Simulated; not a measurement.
## The self-interstitial O_i (6-fold void) in SiO2 (P3_221) at charge −1

Aim: the structure, spin and electronic states of O_i (6-fold void) in SiO2 (P3_221) with charge −1. The model is a cell of 72 host atoms with 1 O put in.

Calculated with an electronic-structure code; plane-wave PAW DFT, PBEsol, HSE06 and PBE0; relaxation and single points of a defect supercell at fixed charge in a uniform background.

### Step 1. Set-up

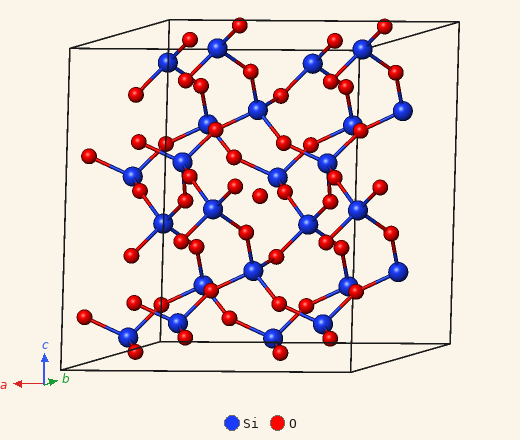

The cell as given, from a free direction (silicon blue, oxygen red).

The cell holds 73 atoms: 24 Si and 49 O. Cell: a = 9.896 Å, b = 9.896 Å, c = 10.882 Å, α = 90.0°, β = 90.0°, γ = 120.0°. It derives from SiO2 (space group P3_221). Nearest the centre at fractional (0.463, 0.174, 0.405): O73 at 0.00 Å, O9 at 2.18 Å, Si3 at 2.19 Å, O17 at 2.19 Å, O40 at 2.19 Å, O23 at 2.19 Å, O7 at 2.37 Å, O43 at 2.63 Å. The cell carries charge −1.

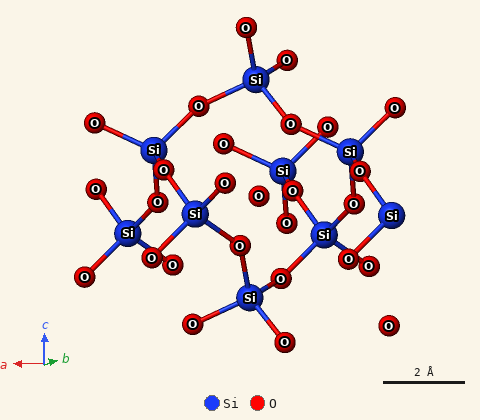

The atoms within 5 Å of the centre. Bonds to atoms that aren't drawn are left out.

Coordinates:

```xyz
73
Lattice="9.8965 0.0000 0.0000 -4.9482 8.5706 0.0000 0.0000 0.0000 10.8825" Properties=species:S:1:pos:R:3 pbc="T T T"
Si   -1.1635    2.0152    1.8137
Si    1.3106    2.2701    0.0000
Si    2.3270    0.0000    3.6275
O    -1.0939    3.1405    2.9817
O     0.7926    3.6624    4.7954
O     0.3013    1.7677    1.1679
O     1.3802    1.1448    4.2733
O     2.7754    2.5176    0.6458
O     3.2668    0.6229    2.4595
Si   -1.1635    2.0152    7.2550
Si    1.3106    2.2701    5.4412
Si    2.3270    0.0000    9.0687
O    -1.0939    3.1405    8.4229
O     0.7926    3.6624   10.2367
O     0.3013    1.7677    6.6092
O     1.3802    1.1448    9.7145
O     2.7754    2.5176    6.0870
O     3.2668    0.6229    7.9008
Si   -3.6376    6.3005    1.8137
Si   -1.1635    6.5554    0.0000
Si   -0.1471    4.2853    3.6275
O    -3.5680    7.4258    2.9817
O    -1.6815    7.9477    4.7954
O    -2.1728    6.0530    1.1679
O    -1.0939    5.4301    4.2733
O     0.3013    6.8029    0.6458
O     0.7926    4.9082    2.4595
Si   -3.6376    6.3005    7.2550
Si   -1.1635    6.5554    5.4412
Si   -0.1471    4.2853    9.0687
O    -3.5680    7.4258    8.4229
O    -1.6815    7.9477   10.2367
O    -2.1728    6.0530    6.6092
O    -1.0939    5.4301    9.7145
O     0.3013    6.8029    6.0870
O     0.7926    4.9082    7.9008
Si    3.7848    2.0152    1.8137
Si    6.2589    2.2701    0.0000
Si    7.2752    0.0000    3.6275
O     3.8543    3.1405    2.9817
O     5.7409    3.6624    4.7954
O     5.2495    1.7677    1.1679
O     6.3284    1.1448    4.2733
O     7.7236    2.5176    0.6458
O     8.2150    0.6229    2.4595
Si    3.7848    2.0152    7.2550
Si    6.2589    2.2701    5.4412
Si    7.2752    0.0000    9.0687
O     3.8543    3.1405    8.4229
O     5.7409    3.6624   10.2367
O     5.2495    1.7677    6.6092
O     6.3284    1.1448    9.7145
O     7.7236    2.5176    6.0870
O     8.2150    0.6229    7.9008
Si    1.3106    6.3005    1.8137
Si    3.7848    6.5554    0.0000
Si    4.8011    4.2853    3.6275
O     1.3802    7.4258    2.9817
O     3.2668    7.9477    4.7954
O     2.7754    6.0530    1.1679
O     3.8543    5.4301    4.2733
O     5.2495    6.8029    0.6458
O     5.7409    4.9082    2.4595
Si    1.3106    6.3005    7.2550
Si    3.7848    6.5554    5.4412
Si    4.8011    4.2853    9.0687
O     1.3802    7.4258    8.4229
O     3.2668    7.9477   10.2367
O     2.7754    6.0530    6.6092
O     3.8543    5.4301    9.7145
O     5.2495    6.8029    6.0870
O     5.7409    4.9082    7.9008
O     3.7237    1.4855    4.4089
```

Known beforehand: the electronic dielectric constant, (2.49, 2.49, 2.52), and the static one, (4.63, 4.63, 4.85), from a response run on this crystal (DFPT, PBEsol) at that run's own cell.

The cell's shortest repeat is 9.9 Å.

Spin is on, and the cell's moment is fixed at 1 μB.

### Step 2. Relaxing the atoms, PBEsol

Each atom starts 0.05 Å or so off its site in a random direction. Forces are taken at one point at (¼, ¼, ¼). The cell holds 1 electron more than the neutral one, with a uniform background that keeps it neutral on the whole. The electron count is odd, so at least one spin is unpaired; this run locks the moment at 1 μB.

Contents of qm1_M1.relax/input.yaml:

```yaml
crystal:
  lattice:
    - [4.94823701, 0.0, 0.0]
    - [-2.4741185, 4.28529895, 0.0]
    - [0.0, 0.0, 5.44124108]
  atoms:
    - { symbol: Si, position: [0.0, 0.470263, 0.333333] }
    - { symbol: Si, position: [0.529737, 0.529737, 0.0] }
    - { symbol: Si, position: [0.470263, 0.0, 0.666667] }
    - { symbol: O, position: [0.145358, 0.732865, 0.547981] }
    - { symbol: O, position: [0.587508, 0.854642, 0.881314] }
    - { symbol: O, position: [0.267135, 0.412492, 0.214648] }
    - { symbol: O, position: [0.412492, 0.267135, 0.785352] }
    - { symbol: O, position: [0.854642, 0.587508, 0.118686] }
    - { symbol: O, position: [0.732865, 0.145358, 0.452019] }
  supercell: [2, 2, 2]
  defects:
    - { interstitial: { symbol: O, position: [0.462931, 0.173328, 0.405135] } }
total_charge: -1
basis:
  ecutwfc: 420
  xc_grid: 2
hamiltonian:
  xc: pbesol
  pseudopotentials: { kind: paw, paw: { folder: soft_1 }, xc_functional: pbe }
kpoints:
  mp_grid: { grid: [1, 1, 1], shift: [0.25, 0.25, 0.25] }
magnetization:
  spin_polarized: true
  initial_magnetization: 1
  spin_locking: { lock_magnetization: hard }
scf:
  occupations: { method: fixed }
  max_iter: 80
output:
  forces: true
  charged_corrections:
    epsilon: [2.49, 2.49, 2.52]
    static_epsilon: [4.63, 4.63, 4.85]
    defect_position: [0.463281, 0.173531, 0.405135]
relax:
  f_tol: 0.02
  max_steps: 60
  random_displacement: { amplitude: 0.05, seed: 2744 }
checkpoint:
  write: "../qm1_M1.relax.run"
  compress: false
  write_wavefunctions: true
  write_every: 100000
```

On the command line:

```sh
> dft run input.yaml --threads 8 --pin off --max-ram 18841MiB --backend cpu --events-out ev --progress --plain --runs-dir out
```

Numbers of over 12 decimals in the logs are rounded to 6 here.

Log:

```text
[... repeated set-up lines and file paths are left out, and long positions are rounded to six places ...]
Engine: dft, aarch64-unknown-linux-gnu
Pseudopotentials: kind: paw
Pseudopotential: Si, paw, valence charge 4, recommended cutoff 420 eV (normal), soft_1/Si.paw
Pseudopotential: O, paw, valence charge 6, recommended cutoff 420 eV (normal), soft_1/O.paw
Functional definition: PBEsol
  exchange = pbesol_x
  correlation = pbesol_c
Crystal: 73 atoms, lattice volume = 923.038 Å³
Basis set: ecut = 420 eV, 18049 PW (Γ), exchange–correlation on 144×144×150 points (8 copies of the dense FFT grid, shifted against one another)
Bands: 269, of which v1, the nominal top of the filled ones, is band 196 counted from 1 (195 counted from 0)
Symmetry: 1 space group operations
k-points: 1
Non-local potential: Si, projectors of the file, l = 0: 2, l = 1: 2, l = 2: 1
Non-local potential: O, projectors of the file, l = 0: 2, l = 1: 2, l = 2: 1
PAW form: soft (Blöchl's): semilocal exchange-correlation on the pseudo side does not see the compensation charge
PAW frozen core: Si, regenerated for the run's functional, and the local potential with it (the file was generated under x = pbe(κ = 0.804, μ = 0.219515), c = pbe(β = 0.066725))
PAW frozen core: O, regenerated for the run's functional, and the local potential with it (the file was generated under x = pbe(κ = 0.804, μ = 0.219515), c = pbe(β = 0.066725))
PAW one-centre angular grid: Si, 110 points (default); XC on 64 Gauss nodes
PAW one-centre angular grid: O, 110 points (default); XC on 64 Gauss nodes
Initial density: superposition of atomic densities (chi_scale 0.1, normalization cell, long waves kept (reshape's long-wave potential 0.18 eV rms))
Starting moments: Σ|m| = 1 μB on 73 of 73 sites
Initial wavefunctions: pseudopotential atomic-orbital guess
Functional: x = pbesol(κ = 0.804, μ = 0.123457), c = pbesol(β = 0.046)
SCF iter   1: F=—  HF=-42496.352054 eV  |F-HF|=—  |Δ(HF+E_count)|=         —  Δρ=6.12e-2 (↑5.99e-2 ↓6.12e-2)  dr2=1.19e2  dr2_m=1.05e0  M=1.000 μB ∫|m|=1.050 μB  β_m=0.30  ethr=3.10e-3  ⟨swp⟩=5.0  Hψ=1750  notcnv=0  defer=138
preconditioner: auto → Resta (q_TF=auto, 2.364 Å⁻¹)  ε∞=2.9  [insulator: Δε(μ)=0.075 eV  Ē_g=17.676 eV  n_scr=212 (ndim 8)  ℏωp=24.2 eV  f_vac=0.007  ε∞_Penn≈2.9]
spin=Collinear: Resta preconditioning applied to the charge; magnetization (m = ρ↑ − ρ↓) channel mixes plain (no charge-response kernel on spin).
SCF iter   2: F=—  HF=-42469.917077 eV  |F-HF|=—  |Δ(HF+E_count)|=    2.64e1  Δρ=3.00e-2 (↑2.87e-2 ↓3.00e-2)  dr2=2.70e1  dr2_m=5.32e-1  M=1.000 μB ∫|m|=1.047 μB  β_m=0.42  ethr=3.10e-3  ⟨swp⟩=3.0  Hψ=957  notcnv=0  defer=143
SCF iter   3: F=—  HF=-42464.210487 eV  |F-HF|=—  |Δ(HF+E_count)|=    5.71e0  Δρ=1.29e-2 (↑1.23e-2 ↓1.29e-2)  dr2=2.61e0  dr2_m=1.12e-1  M=1.000 μB ∫|m|=1.066 μB  β_m=0.67  ethr=3.10e-3  ⟨swp⟩=3.0  Hψ=801  notcnv=0  defer=143
SCF iter   4: F=—  HF=-42464.195251 eV  |F-HF|=—  |Δ(HF+E_count)|=   1.52e-2  Δρ=2.03e-3 (↑2.03e-3 ↓1.51e-3)  dr2=1.04e-1  dr2_m=2.21e-3  M=1.000 μB ∫|m|=1.098 μB  β_m=0.64  ethr=6.67e-4  ⟨swp⟩=2.5  Hψ=908  notcnv=0  defer=139
SCF iter   5: F=—  HF=-42464.212228 eV  |F-HF|=—  |Δ(HF+E_count)|=   1.70e-2  Δρ=9.81e-4 (↑6.44e-4 ↓9.81e-4)  dr2=2.01e-2  dr2_m=8.02e-4  M=1.000 μB ∫|m|=1.107 μB  β_m=0.71  ethr=2.67e-5  ⟨swp⟩=3.5  Hψ=708  notcnv=0  defer=143
SCF iter   6: F=—  HF=-42464.229195 eV  |F-HF|=—  |Δ(HF+E_count)|=   1.70e-2  Δρ=4.59e-4 (↑3.16e-4 ↓4.59e-4)  dr2=3.19e-3  dr2_m=3.66e-4  M=1.000 μB ∫|m|=1.106 μB  β_m=0.86  ethr=5.13e-6  ⟨swp⟩=3.0  Hψ=861  notcnv=0  defer=143
SCF iter   7: F=—  HF=-42464.232843 eV  |F-HF|=—  |Δ(HF+E_count)|=   3.65e-3  Δρ=4.18e-4 (↑2.14e-4 ↓4.18e-4)  dr2=1.55e-3  dr2_m=3.18e-4  M=1.000 μB ∫|m|=1.107 μB  β_m=0.81  ethr=8.15e-7  ⟨swp⟩=3.0  Hψ=777  notcnv=0  defer=143
SCF iter   8: F=—  HF=-42464.232981 eV  |F-HF|=—  |Δ(HF+E_count)|=   1.38e-4  Δρ=3.14e-4 (↑5.53e-5 ↓3.14e-4)  dr2=3.06e-4  dr2_m=2.45e-4  M=1.000 μB ∫|m|=1.107 μB  β_m=0.90  ethr=3.95e-7  ⟨swp⟩=2.0  Hψ=773  notcnv=0  defer=143
SCF iter   9: F=—  HF=-42464.233288 eV  |F-HF|=—  |Δ(HF+E_count)|=   3.06e-4  Δρ=2.55e-4 (↑3.93e-5 ↓2.55e-4)  dr2=1.96e-4  dr2_m=1.64e-4  M=1.000 μB ∫|m|=1.107 μB  β_m=0.95  ethr=7.82e-8  ⟨swp⟩=3.0  Hψ=891  notcnv=0  defer=143
SCF iter  10: F=—  HF=-42464.233776 eV  |F-HF|=—  |Δ(HF+E_count)|=   4.89e-4  Δρ=1.49e-4 (↑9.99e-5 ↓1.49e-4)  dr2=2.77e-4  dr2_m=3.19e-5  M=1.000 μB ∫|m|=1.108 μB  β_m=0.85  ethr=5.01e-8  ⟨swp⟩=4.0  Hψ=1046  notcnv=0  defer=143
SCF iter  11: F=—  HF=-42464.233781 eV  |F-HF|=—  |Δ(HF+E_count)|=   4.34e-6  Δρ=1.04e-4 (↑2.95e-5 ↓1.04e-4)  dr2=5.19e-5  dr2_m=2.39e-5  M=1.000 μB ∫|m|=1.108 μB  β_m=0.92  ethr=5.01e-8  ⟨swp⟩=3.0  Hψ=939  notcnv=0  defer=143
SCF iter  12: F=—  HF=-42464.233831 eV  |F-HF|=—  |Δ(HF+E_count)|=   4.99e-5  Δρ=3.51e-5 (↑2.46e-5 ↓3.51e-5)  dr2=1.50e-5  dr2_m=1.32e-6  M=1.000 μB ∫|m|=1.108 μB  β_m=0.85  ethr=1.33e-8  ⟨swp⟩=2.5  Hψ=790  notcnv=0  defer=143
SCF iter  13: F=-42464.233831 eV  HF=-42464.233833 eV  |F-HF|=1.51e-6  |Δ(HF+E_count)|=   2.06e-6  Δρ=1.69e-5 (↑9.28e-6 ↓1.69e-5)  dr2=2.64e-6  dr2_m=3.22e-7  M=1.000 μB ∫|m|=1.108 μB  ethr=2.56e-9  ⟨swp⟩=5.5  Hψ=1628  notcnv=0
SCF 1 converged in 13 iterations: F = -42464.233831 eV  dr2 = 2.64e-6
  greatest PAW one-centre occupation: 0.885 electrons in one spin orbital (limit 2), on the O atom at site 72 (counted from 0), in its partial waves of l = 0
relax step   1: F+E_penalty+E_count = -42464.23383105 eV  Δ(F+E_penalty+E_count) = +0.000e0 eV  max|allowed force component| = 4.626e0 eV/Å  Δτ_max = 0.0000 Å  (13 SCF iters, dr2 threshold 1.00e-5 eV, accepted)
[... the SCF cycles and remarks between the steps are left out from here to the last step ...]
relax step   2: F+E_penalty+E_count = -42467.16312429 eV  Δ(F+E_penalty+E_count) = -2.929e0 eV  max|allowed force component| = 3.758e0 eV/Å  Δτ_max = 0.1403 Å  (8 SCF iters, dr2 threshold 1.00e-4 eV, accepted)
relax step   3: F+E_penalty+E_count = -42469.25724288 eV  Δ(F+E_penalty+E_count) = -2.094e0 eV  max|allowed force component| = 2.114e0 eV/Å  Δτ_max = 0.2000 Å  (7 SCF iters, dr2 threshold 1.00e-4 eV, accepted)
relax step   4: F+E_penalty+E_count = -42469.91817194 eV  Δ(F+E_penalty+E_count) = -6.609e-1 eV  max|allowed force component| = 3.832e-1 eV/Å  Δτ_max = 0.2000 Å  (8 SCF iters, dr2 threshold 1.00e-4 eV, accepted)
relax step   5: F+E_penalty+E_count = -42469.95607168 eV  Δ(F+E_penalty+E_count) = -3.790e-2 eV  max|allowed force component| = 6.976e-1 eV/Å  Δτ_max = 0.1526 Å  (8 SCF iters, dr2 threshold 9.18e-6 eV, accepted)
[...]
relax step  17: F+E_penalty+E_count = -42470.59813323 eV  Δ(F+E_penalty+E_count) = -9.262e-2 eV  max|allowed force component| = 2.325e-1 eV/Å  Δτ_max = 0.2000 Å  (7 SCF iters, dr2 threshold 1.00e-4 eV, accepted)
relax step  18: F+E_penalty+E_count = -42470.60939229 eV  Δ(F+E_penalty+E_count) = -1.126e-2 eV  max|allowed force component| = 2.094e-1 eV/Å  Δτ_max = 0.0676 Å  (7 SCF iters, dr2 threshold 1.01e-5 eV, accepted)
relax step  19: F+E_penalty+E_count = -42470.58700284 eV  Δ(F+E_penalty+E_count) = +2.239e-2 eV  max|allowed force component| = 3.891e-1 eV/Å  Δτ_max = 0.1385 Å  (7 SCF iters, dr2 threshold 8.18e-6 eV, rejected (line search))
relax step  20: F+E_penalty+E_count = -42470.61307962 eV  Δ(F+E_penalty+E_count) = -3.687e-3 eV  max|allowed force component| = 7.221e-2 eV/Å  Δτ_max = 0.0358 Å  (10 SCF iters, accepted)
relax step  21: F+E_penalty+E_count = -42470.61476182 eV  Δ(F+E_penalty+E_count) = -1.682e-3 eV  max|allowed force component| = 3.141e-2 eV/Å  Δτ_max = 0.0177 Å  (7 SCF iters, dr2 threshold 6.20e-7 eV, accepted)
SCF iter   1: F=—  HF=-42470.616153 eV  |F-HF|=—  |Δ(HF+E_count)|=         —  Δρ=3.38e-4 (↑2.48e-4 ↓3.38e-4)  dr2=1.22e-3  dr2_m=2.31e-4  M=1.000 μB ∫|m|=1.102 μB  β_m=0.30  ethr=3.35e-6  ⟨swp⟩=5.0  Hψ=1071  notcnv=0  defer=143
SCF iter   2: F=—  HF=-42470.616026 eV  |F-HF|=—  |Δ(HF+E_count)|=   1.26e-4  Δρ=2.38e-4 (↑1.83e-4 ↓2.38e-4)  dr2=6.42e-4  dr2_m=1.20e-4  M=1.000 μB ∫|m|=1.102 μB  β_m=0.65  ethr=3.13e-7  ⟨swp⟩=2.0  Hψ=849  notcnv=0  defer=143
SCF iter   3: F=—  HF=-42470.616014 eV  |F-HF|=—  |Δ(HF+E_count)|=   1.23e-5  Δρ=1.40e-4 (↑7.09e-5 ↓1.40e-4)  dr2=3.37e-4  dr2_m=1.81e-5  M=1.000 μB ∫|m|=1.102 μB  β_m=0.51  ethr=1.64e-7  ⟨swp⟩=2.0  Hψ=747  notcnv=0  defer=138
SCF iter   4: F=—  HF=-42470.615962 eV  |F-HF|=—  |Δ(HF+E_count)|=   5.19e-5  Δρ=2.51e-5 (↑2.34e-5 ↓2.51e-5)  dr2=1.12e-5  dr2_m=4.10e-7  M=1.000 μB ∫|m|=1.102 μB  β_m=0.73  ethr=8.62e-8  ⟨swp⟩=2.5  Hψ=702  notcnv=0  defer=138
SCF iter   5: F=—  HF=-42470.614938 eV  |F-HF|=—  |Δ(HF+E_count)|=   1.02e-3  Δρ=1.49e-5 (↑1.17e-5 ↓1.49e-5)  dr2=4.33e-6  dr2_m=1.90e-7  M=1.000 μB ∫|m|=1.102 μB  β_m=0.66  ethr=2.87e-9  ⟨swp⟩=2.5  Hψ=781  notcnv=0  defer=138
SCF iter   6: F=—  HF=-42470.614938 eV  |F-HF|=—  |Δ(HF+E_count)|=   4.99e-7  Δρ=3.59e-6 (↑3.59e-6 ↓3.46e-6)  dr2=3.78e-7  dr2_m=6.40e-9  M=1.000 μB ∫|m|=1.102 μB  β_m=0.68  ethr=1.11e-9  ⟨swp⟩=2.0  Hψ=697  notcnv=0  defer=138
SCF iter   7: F=-42470.614938 eV  HF=-42470.614938 eV  |F-HF|=1.04e-8  |Δ(HF+E_count)|=   2.81e-8  Δρ=1.24e-6 (↑1.14e-6 ↓1.24e-6)  dr2=3.71e-8  dr2_m=1.60e-9  M=1.000 μB ∫|m|=1.102 μB  ethr=2.56e-11  ⟨swp⟩=4.0  Hψ=1615  notcnv=0
SCF 22 converged in 7 iterations: F = -42470.614938 eV  dr2 = 3.71e-8
relax step  22: F+E_penalty+E_count = -42470.61493763 eV  Δ(F+E_penalty+E_count) = -1.758e-4 eV  max|allowed force component| = 1.923e-2 eV/Å  Δτ_max = 0.0068 Å  (7 SCF iters, accepted)
NSCF: frozen V_eff on 1 k-points
the band table was solved once a step of the walk had ended and its energy, with any forces and stress, was formed, with the checks that follow a solve (2919 applications of the Hamiltonian). They found nothing against the state; [...]
SCF converged after 7 iterations
Stability checked in part: among states of this total moment the steps that led to this state did not find it unstable. No probe was made; neither looks for a lower state of another moment (fixed_total_moment; see scf.lower_state_search)
Magnetization: 1.0000 μB (196.0000 up, 195.0000 down)
Absolute magnetization: 1.1028 μB (∫|ρ↑−ρ↓|, with the PAW one-centre terms)
Spin contamination: 0.0031 ħ² per cell (⟨S²⟩ above its minimum at these occupations)
Per-site moments (μB) at R_I (Å): [(0.000184065, 0.662867), (-0.00015631, 0.663927), (-0.00240814, 0.683172), [... 70 left out ...]
Free energy (F): -42470.614938 eV
Harris-Foulkes:  -42470.614938 eV  (|F-HF|=1.04e-8)
Internal energy: -42470.614938 eV  (E = F + TS)
E sigma→0 (E₀):  -42470.614938 eV
Fermi energy:    3.319600 (↑ 3.319600, ↓ 3.038953) eV
--- Per-component energies (eV) ---
  E_band       = -1705.556145
  E_kinetic    = 9474.682558
  E_local      = -23808.326723  (includes V_loc(G=0)·N_el)
  E_nonlocal   = 3114.450152
  E_hartree    = 8689.410357
  E_xc         = -4839.372783
  E_vxc        = -5635.823855  (∫ρ·V_xc dr)
  E_paw        = -19692.096272  (= ΣΔE_a)
  E_vpaw       = -2229.400105  (= ΣTr[D̂ρ^β])
  E_aug_tail   = 0.040747  (compensation charges beyond the density's cutoff)
  E_ewald      = -15411.889538
  E_core_change = 2.486565  (= ΣΔE_core)
  E_smearing   = -0.000000  (= −TS)
  E_closure    = -0.000000  (closes the sum)
  E_deformation_potential = -11.774479  (in the stress; not in F)
  Σ components = -42470.614938   (vs F -42470.614938, Δ=0.00e0)
--- Forces (eV/Å), atoms counted from 1 ---
  atom   1  Si     0.00129689     0.00163461    -0.00446257
  atom   2  Si     0.00409723     0.00675668    -0.00761502
  atom   3  Si    -0.01315864    -0.00799579    -0.00659830
  [... 3 atoms left out ...]
  atom   7  O     -0.00002390    -0.00592109    -0.00052930
  [... 1 atom left out ...]
  atom   9  O      0.01352963     0.00455874     0.01923152
  [... 7 atoms left out ...]
  atom  17  O     -0.00281476    -0.00030825    -0.00210850
  [... 5 atoms left out ...]
  atom  23  O     -0.00397564     0.00313541    -0.00392333
  [... 13 atoms left out ...]
  atom  37  Si    -0.01167375     0.00196921    -0.01910656
  [... 2 atoms left out ...]
  atom  40  O      0.00014656    -0.00126646    -0.00025677
  [... 2 atoms left out ...]
  atom  43  O      0.00375711    -0.00252934    -0.00114510
  [... 7 atoms left out ...]
  atom  51  O      0.00364322     0.00081030    -0.00102374
  [... 21 atoms left out ...]
  atom  73  O      0.01586897    -0.00268229     0.00159547
  max |Σ_I F_I| component: 5.80e-5 eV/Å
--- Charged-cell corrections in eV (Makov–Payne, q = -1.000 e, ε = [4.630, 4.630, 4.850]) ---
  F (periodic)     = -42470.614938  (uncorrected; the corrections below are reported, never added to it)
  E_corr1          = +0.446651  (monopole, q²α_M/2ε̄L, of the cell on which ε is isotropic)
  F Makov-Payne    = -42470.168286  (F + E_corr1; no measured alignment; for a localised charge, not one spread in a band: unchecked)
  no potential alignment in this run, which stands beside a crystal: run the host's input off dft write-host-input, and read the two finished runs by dft place-levels (neither reads a slab, a wire or a sheet, whose cell leaves a vacuum)
--- Band table (eV) ---
  k-point 0 ↑: bands = ["-16.8070", "-16.6781", "-16.6393", "-16.5797", [... 261 left out ...] "14.1403", "14.1936", "14.2254", "14.2595"]
  k-point 0 ↓: bands = ["-16.7978", "-16.6770", "-16.6083", "-16.5778", [... 261 left out ...] "14.1475", "14.1993", "14.2354", "14.2681"]
--- Relaxed structure (22 steps of the walk, 21 accepted, 0 SCFs on fresh bases) ---
  F+E_penalty+E_count = -42470.61493763 eV   max|allowed force component| = 1.923e-2 eV/Å
  atoms:
    - { symbol: Si, position: [0.003056, 0.243762, 0.168284] }
    - { symbol: Si, position: [0.279371, 0.276065, 0.000526] }
    - { symbol: Si, position: [0.247321, 0.004283, 0.331058] }
    [... 3 atoms left out ...]
    - { symbol: O, position: [0.208789, 0.134648, 0.392083] }
    [... 1 atom left out ...]
    - { symbol: O, position: [0.283109, 0.084359, 0.176978] }
    [... 7 atoms left out ...]
    - { symbol: O, position: [0.425797, 0.296348, 0.562138] }
    [... 5 atoms left out ...]
    - { symbol: O, position: [0.269599, 0.925112, 0.461713] }
    [... 13 atoms left out ...]
    - { symbol: Si, position: [0.477959, 0.218034, 0.172886] }
    [... 2 atoms left out ...]
    - { symbol: O, position: [0.563065, 0.366310, 0.271069] }
    [... 2 atoms left out ...]
    - { symbol: O, position: [0.717583, 0.130659, 0.398837] }
    [... 7 atoms left out ...]
    - { symbol: O, position: [0.632697, 0.207791, 0.606994] }
    [... 21 atoms left out ...]
    - { symbol: O, position: [0.436184, 0.069367, 0.289001] }
```

Run time: 4.7 min. Hardware: 8 threads of Arm Neoverse V2, shared host; peak memory 2.7 GiB.

(Part 1 of 3 ends here.)

[Logs are printed without paths, hosts, clocks, repeated set-up lines and the standing remarks that a program may print on its own settings, such as how far it seeks lower states.]

[Hosts, paths, dates, database ids (printed as entryN), source tags and the programs' standing remarks are cut or masked in the printed files.]

[A defect's name tells the site on which it was built; relaxed atoms can leave that site.]

[For some hosts the program warned that the k-mesh of the response run may be too coarse for force constants and the static dielectric constant; such warnings are not shown here.]
